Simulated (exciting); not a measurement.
# The Sr L₃ edge of Sr₂SnO₄: the core exciton

Sr₂SnO₄, tetragonal, space group I4/mmm (No. 139); a = 4.037 Å and c = 12.530 Å. The absorbing Sr atom has nine O at 2.51 to 2.86 Å as nearest neighbours. The all-electron program exciting solved the Bethe–Salpeter equation for the Sr L₃ edge on LDA bands, with 45 empty bands on 3 × 3 × 3 k-points and a Lorentzian half width of 0.69 eV. The legend names which part of the interaction between the excited electron and the core hole is kept.

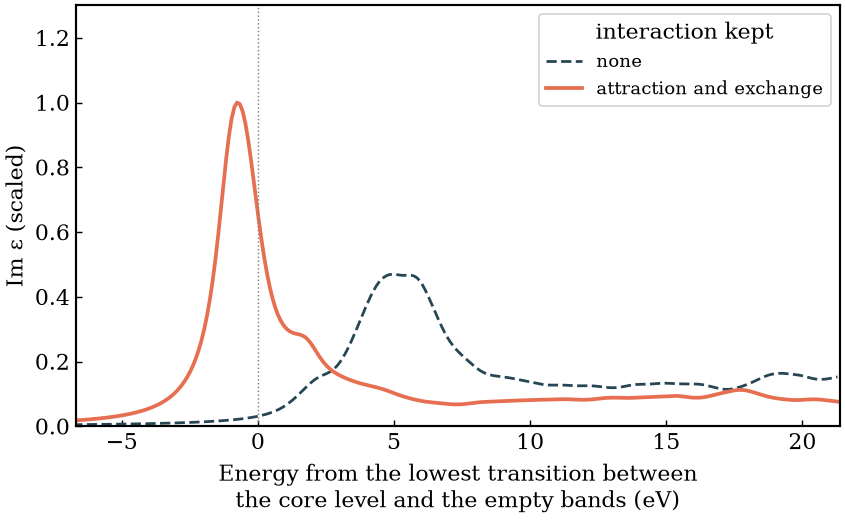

In the range drawn the curve without any interaction is highest at 5.0 eV, the one with the full interaction at −0.7 eV. Of the absorption drawn, the part below 3 eV rises from 10 to 62 %: the attraction between the electron and the hole moves weight down. The maximum at −0.7 eV lies under the onset: there the electron is bound to the core hole. On 27 k-points such energies aren't converged. Leaving out the exchange part of the interaction changes the curve by at most 1 % of its height. Small wiggles at higher energy come partly from the coarse mesh.

Values given without a source come from calculations.

Measured cost of this study's runs, whether or not they are used above (exciting, LDA, LAPW, Sr2SnO4, 7 atoms), on shared hosts:

| run | k-mesh | empty bands | hardware | runs | wall time |
| --- | --- | --- | --- | --- | --- |
| SCF | 3×3×5 | – | 2 MPI ranks of Arm Neoverse V1 | 2 | 5.6 to 6.2 min each |
| core-level BSE | 3×3×3 | 45 | 2 MPI ranks of Arm Neoverse V1 | 1 | 46 min |
| independent-particle core spectrum, from stored matrix elements | 3×3×3 | 45 | 2 threads of Arm Neoverse V1 | 1 | 3 s |
| core-level BSE without exchange, from stored matrix elements | 3×3×3 | 45 | 2 threads of Arm Neoverse V1 | 1 | 2.2 min |

Each time is that of one step. Some steps read the files of earlier runs, which need not all be listed here.
